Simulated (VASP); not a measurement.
# Band structure of CdCu₂GeSe₄, by element

CdCu₂GeSe₄ (space group I4̄2m, No. 121), a = 5.748 Å and c = 11.053 Å. An r²SCAN calculation by VASP (4 × 4 × 4 k-points). The size of the dots shows how much of each state lies on each element, as shares of the weight projected on atoms.

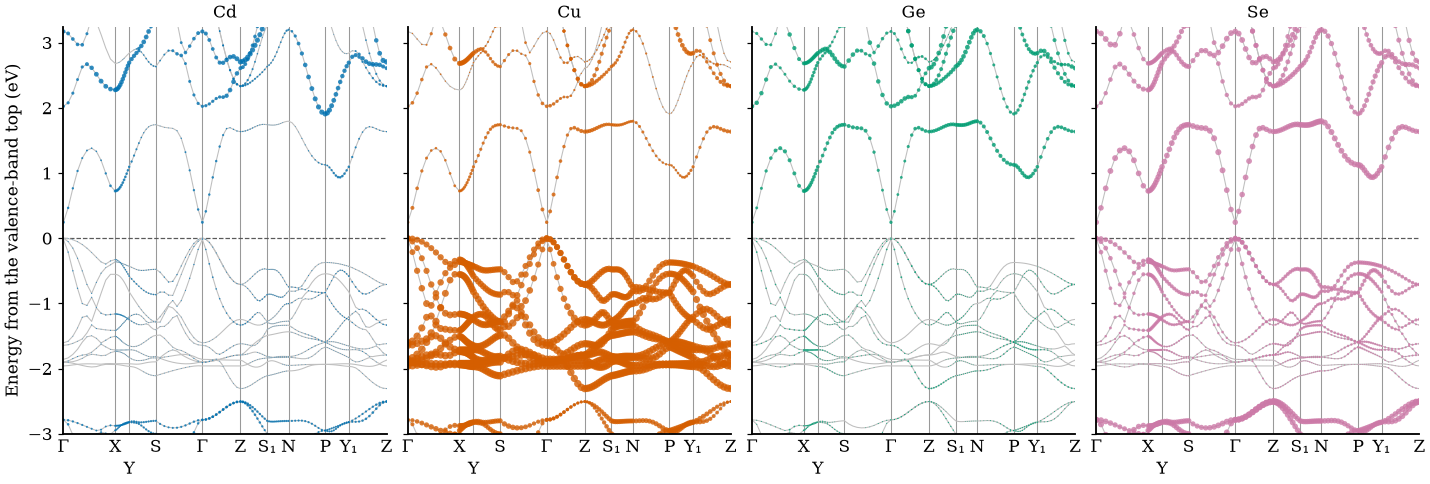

At the valence-band top, at Γ, 59 % of the weight lies on Cu, 38 % on Se, 2 % on Ge and 1 % on Cd. At the conduction-band bottom, at Γ, 49 % of the weight lies on Se, 19 % on Cu, 18 % on Ge and 14 % on Cd. Both band edges lie at Γ on this path. The gap is 0.24 eV and direct on this path, to within 0.01 eV. The run leaves out spin–orbit coupling, which splits some of these bands by up to a few tenths of an eV.

Cost of the run (VASP, SCF and bands, r2SCAN, CdCu2GeSe4, 8 atoms, k-mesh 4×4×4, cutoff 410 eV): 12 min of wall time on 8 MPI ranks of AMD EPYC 7R43 (Zen 3), shared host.
